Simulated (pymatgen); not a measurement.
# MnS seen with X-rays and with neutrons

MnS (space group R3̄m, No. 166); a = 3.660 Å and c = 8.913 Å (computed by DFT). The two patterns below are simulations from the same structure, for X-rays of 1.2398 Å and neutrons of 1.494 Å (without magnetic scattering). The axis Q = 4π sin θ/λ doesn’t depend on the wavelength, so lines of the same planes stand at the same place.

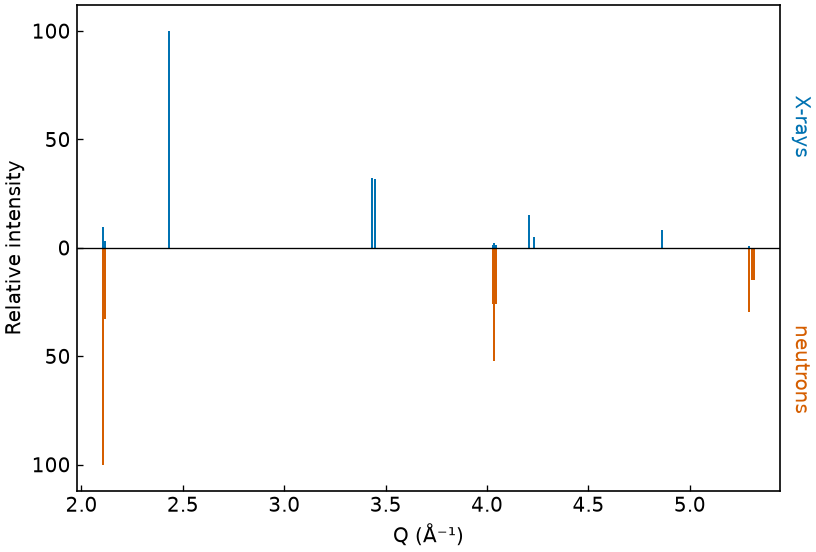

In the range that both cover, (012) (d = 2.583 Å) is the strongest line with X-rays and (101) (d = 2.986 Å) with neutrons. (101) goes from 10 % with X-rays to 100 % with neutrons. X-rays scatter from electrons, so Mn with 25 of them outweighs S with 16, and the atoms' scattering falls off towards high Q. Neutrons scatter from nuclei, without such a fall-off, and with scattering lengths that have nothing to do with the number of electrons: −3.7 fm for Mn and 2.8 fm for S. The negative sign of Mn means a phase opposite to that of the other nuclei. The X-ray pattern was computed with B factors of 0.6 to 0.8 Å², the neutron pattern with B factors of 0.8 to 1.1 Å². Both patterns are scaled to their strongest line in the range shown; lines under about 2 % are missing. The run says nothing on whether this crystal structure is the stable one.

Wall times of the underlying runs (pymatgen, MnS), all on 1 thread of Arm Neoverse V2, shared host:

| run | wall time |
| --- | --- |
| X-ray powder pattern | 1.4 s |
| neutron powder pattern | 1.3 s |
